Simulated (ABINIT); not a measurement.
# AlN (P6_3mc): G0W0 in ABINIT against the wavefunction cutoff in GW, part 2 of 2

Aim: move the wavefunction cutoff in GW of a G0W0 run on AlN (P6_3mc) over a wide range.

ABINIT 10.8.3; LDA and many-body steps on it, plane waves. Known limits of the many-body steps: not at the basis limit; coarse k mesh.

So far. Step 2 (Screening, 3×3×2 mesh, 39 bands, screening to 130.6 eV): Local fields lower ε∞ by 8 %. On a Γ-centred mesh this coarse the value itself is usually too large, while a short band sum pulls it down. Step 5 (18 Ha): The gap on the mesh goes from 4.26 eV to 5.54 eV, a correction of +1.29 eV.

The database entry behind the starting cell differs from later determinations by our own check (inner coordinate u about 0.002 short), so it need not match the best structure at ambient conditions.

### 7. 27 Ha

This step: G0W0 on LDA, plane waves, norm-conserving pseudopotentials.

File run.abi:

```
acell 3*1.0 Angstrom
rprim 
  3.113000000011 -0.000000000003 0.000000000000
  -1.556500000003 2.695937081992 0.000000000000
  0.000000000000 0.000000000000 4.981000000000
ntypat 2
znucl 13 7
natom 4
typat 1 1 2 2
xred 
  0.333333333333 0.666666666667 0.000000000000
  0.666666666667 0.333333333333 0.500000000000
  0.333333333333 0.666666666667 0.380000000000
  0.666666666667 0.333333333333 0.880000000000
pp_dirpath "pseudos"
pseudos "Al.upf, N.upf"
ecut 36
ngkpt 3 3 2
nshiftk 1
shiftk 0 0 0
kptopt 1
chksymbreak 0
istwfk *1
occopt 1
irdwfk 1
optdriver 4
nband 39
gwcalctyp 0
ecutsigx 27
symsigma 1
nkptgw 1
kptgw 
  0.0000000000 0.0000000000 0.0000000000
bdgw 
  6 10
ecuteps 4.8
irdscr 1
ppmodel 1
ecutwfn 27
indata_prefix "in"
outdata_prefix "out"
tmpdata_prefix "tmp"
```

Started as:

```
$ OMP_NUM_THREADS=1 mpirun -n 4 abinit run.abi > log
```

Log:

```text
.Version 10.8.3 of ABINIT. v10.8.2 released Aug 2026.

 Symmetries : space group P6_3 m c (#186); Bravais hP (primitive hexag.)
[... echo of the input left out ...]
== DATASET  1 ==================================================================
-   mpi_nproc: 4, omp_nthreads: 1 (-1 if OMP is not activated)

--- !DatasetInfo
iteration_state: {dtset: 1, }
dimensions: {natom: 4, nkpt: 6, mband: 39, nsppol: 1, nspinor: 1, nspden: 1, mpw: 1896, }
cutoff_energies: {ecut:  27.0, pawecutdg:  -1.0, }
[...]
8   5.659 -16.918 -20.707   3.662   0.794  -0.259 -17.018  -0.100   5.559
        9   9.914 -12.732  -7.789  -3.461   0.819  -0.221 -11.518   1.214  11.128
       10  12.222 -11.069  -5.601  -3.869   0.828  -0.207  -9.744   1.325  13.547

== END DATASET(S) ==============================================================
================================================================================

 -outvars: echo values of variables after computation  --------
           etotal      0.0000000000E+00
            nband          39
             nkpt           6
          spgroup         186
 [... the other variables as echoed above ...]

 Calculation completed.
```

Elapsed: 2.4 s, on 4 MPI ranks of Arm Neoverse V1, shared host; peak memory 0.09 GiB; 9.2 s of CPU time.

Numbers from this step:

```yaml
g0w0_gap_on_the_points_computed: 5.569 eV
starting_gap_on_the_mesh: 4.255 eV
k_of_the_valence_top: 0, 0, 0
k_of_the_conduction_bottom: 0, 0, 0
least_direct_g0w0_gap_on_the_computed_points: 5.569 eV
```

Against the run before, the gap moves by +0.027 eV.

### 8. Screening, 3×3×2 mesh, 39 bands, screening to 130.6 eV

This step: RPA screening on LDA, plane waves, norm-conserving pseudopotentials.

Changes to run.abi since step 7:

```diff
@@ -25,16 +25,8 @@
 irdwfk 1
-optdriver 4
+optdriver 3
 nband 39
-gwcalctyp 0
-ecutsigx 27
-symsigma 1
-nkptgw 1
-kptgw 
-  0.0000000000 0.0000000000 0.0000000000
-bdgw 
-  6 10
 ecuteps 4.8
-irdscr 1
-ppmodel 1
-ecutwfn 27
+inclvkb 2
+awtr 1
+symchi 1
 indata_prefix "in"
```

Log:

```text
.Version 10.8.3 of ABINIT. v10.8.2 released Aug 2026.

 Symmetries : space group P6_3 m c (#186); Bravais hP (primitive hexag.)
[... echo of the input left out ...]
== DATASET  1 ==================================================================
-   mpi_nproc: 4, omp_nthreads: 1 (-1 if OMP is not activated)

--- !DatasetInfo
iteration_state: {dtset: 1, }
dimensions: {natom: 4, nkpt: 6, mband: 39, nsppol: 1, nspinor: 1, nspden: 1, mpw: 2934, }
cutoff_energies: {ecut:  36.0, pawecutdg:  -1.0, }
[...]
--------------------------------------------------------------------------------
[... chi0 elements left out ...]
 For q-point:  0.000010 0.000020 0.000030
  dielectric constant =   4.9952
  dielectric constant without local fields =   5.4532

  Average fulfillment of the sum rule on Im[epsilon] for q-point    1 :     50.91  [%]
[... wings left out ...]
  q-point number  2        q = ( 0.333333, 0.000000, 0.000000) [r.l.u.]
--------------------------------------------------------------------------------
[... chi0 elements left out ...]
  Average fulfillment of the sum rule on Im[epsilon] for q-point    2 :     61.53  [%]

 [... 4 further q-points ...]
```

Wall time 3.6 s (4 MPI ranks); peak memory 0.39 GiB; 14 s of CPU time.

This step gave:

* ε∞ with local fields, on this mesh, along the program's q direction: 4.995
* the same without local fields: 5.453
* plasma frequency: 22.97 eV
* plane waves in the screening matrix: 135

### 9. 36 Ha

This step: G0W0 on LDA, plane waves, norm-conserving pseudopotentials.

Changes to run.abi since step 8:

```diff
@@ -25,8 +25,15 @@
 irdwfk 1
-optdriver 3
+optdriver 4
 nband 39
+gwcalctyp 0
+ecutsigx 36
+symsigma 1
+nkptgw 1
+kptgw 
+  0.0000000000 0.0000000000 0.0000000000
+bdgw 
+  6 10
 ecuteps 4.8
-inclvkb 2
-awtr 1
-symchi 1
+irdscr 1
+ppmodel 1
 indata_prefix "in"
```

Log:

```text
.Version 10.8.3 of ABINIT. v10.8.2 released Aug 2026.

 Symmetries : space group P6_3 m c (#186); Bravais hP (primitive hexag.)
[... echo of the input left out ...]
== DATASET  1 ==================================================================
-   mpi_nproc: 4, omp_nthreads: 1 (-1 if OMP is not activated)

--- !DatasetInfo
iteration_state: {dtset: 1, }
dimensions: {natom: 4, nkpt: 6, mband: 39, nsppol: 1, nspinor: 1, nspden: 1, mpw: 2934, }
cutoff_energies: {ecut:  36.0, pawecutdg:  -1.0, }
[...]
8   5.659 -16.916 -20.711   3.662   0.794  -0.259 -17.022  -0.106   5.553
        9   9.914 -12.734  -7.790  -3.460   0.819  -0.221 -11.519   1.215  11.129
       10  12.222 -11.070  -5.601  -3.868   0.828  -0.207  -9.744   1.325  13.547

== END DATASET(S) ==============================================================
================================================================================

 -outvars: echo values of variables after computation  --------
           etotal      0.0000000000E+00
            nband          39
             nkpt           6
          spgroup         186
 [... the other variables as echoed above ...]

 Calculation completed.
```

Run time: 2.5 s. Hardware: 4 MPI ranks; peak memory 0.1 GiB; 9.8 s of CPU time.

Numbers from this step:

* G0W0 gap on the points computed: 5.576 eV
* starting gap on the mesh: 4.255 eV
* k of the valence top: 0, 0, 0
* k of the conduction bottom: 0, 0, 0
* least direct G0W0 gap on the computed points: 5.576 eV

Against the run before, the gap moves by +0.007 eV.

### 10. Side by side

Times are wall times on 4 MPI ranks of Arm Neoverse V1, shared host, good to a factor of about two. A run's time includes the screening step that it read.

| run | mesh | bands | screening cutoff (eV) | DFT gap (eV) | gap on the mesh (eV) | direct (eV) | ε∞ used | time |
| --- | --- | --- | --- | --- | --- | --- | --- | --- |
| 10.8 Ha | 3×3×2 | 39 | 130.6 | 4.255 | 5.451 | 5.451 | 5.21 | 4.7 s |
| 18 Ha | 3×3×2 | 39 | 130.6 | 4.255 | 5.542 | 5.542 | 5.04 | 5.2 s |
| 27 Ha | 3×3×2 | 39 | 130.6 | 4.255 | 5.569 | 5.569 | 5.00 | 5.3 s |
| 36 Ha | 3×3×2 | 39 | 130.6 | 4.255 | 5.576 | 5.576 | 5.00 | 6.1 s |

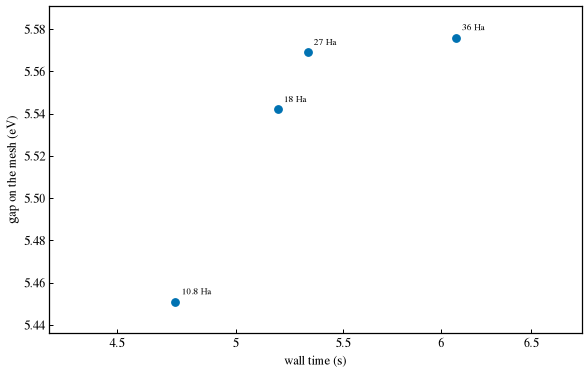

Result against wall time.

### 11. Results

```json
{"10.8 Ha": "5.451 eV", "18 Ha": "5.542 eV", "27 Ha": "5.569 eV", "36 Ha": "5.576 eV", "known limits": "not at the basis limit; coarse k mesh"}
```

In words: The setting moved: wavefunction cutoff in GW. From 10.8 Ha to 36 Ha the gap moves by +0.12 eV. It holds to 0.03 eV from 27 Ha on. Bands and screening cutoff are coupled, so a series along one setting does not show full convergence. The exchange cutoff follows the wavefunction cutoff here. Bands and cutoff are finite, so the gap is not at the basis limit. The miss can reach some tenths of an eV and take either sign; the mesh is an error of its own. In the G0W0 runs levels were corrected at 1 k point alone, so a gap called «on the mesh» is the least over those, and an edge elsewhere would be missed. The 3×3×2 mesh is coarse for this cell, which bears on the long-range parts of exchange and screening.

[Paths, hosts, dates, memory and timing lines, banners, echoed tables and standing remarks are left out of the program output.]

[Logs are printed without paths, hosts, clocks, repeated set-up lines and the standing remarks that a program may print on its own settings, such as how far it seeks lower states.]

[Runs of the session that timed out or met a known fault of the program may be left out.]

[Hosts, paths, dates, database ids (printed as entryN), source tags and the programs' standing remarks are cut or masked in the printed files.]

[G0W0 gaps are taken among the corrected bands and points alone; a level outside them can change the order at an edge.]

[Where the unnamed code stands beside ABINIT at settings called matched, ABINIT's density can come from a denser mesh and the files from another edition; pairs whose starting gaps differed by over 0.03 eV were left out, so agreement reads better than it is.]
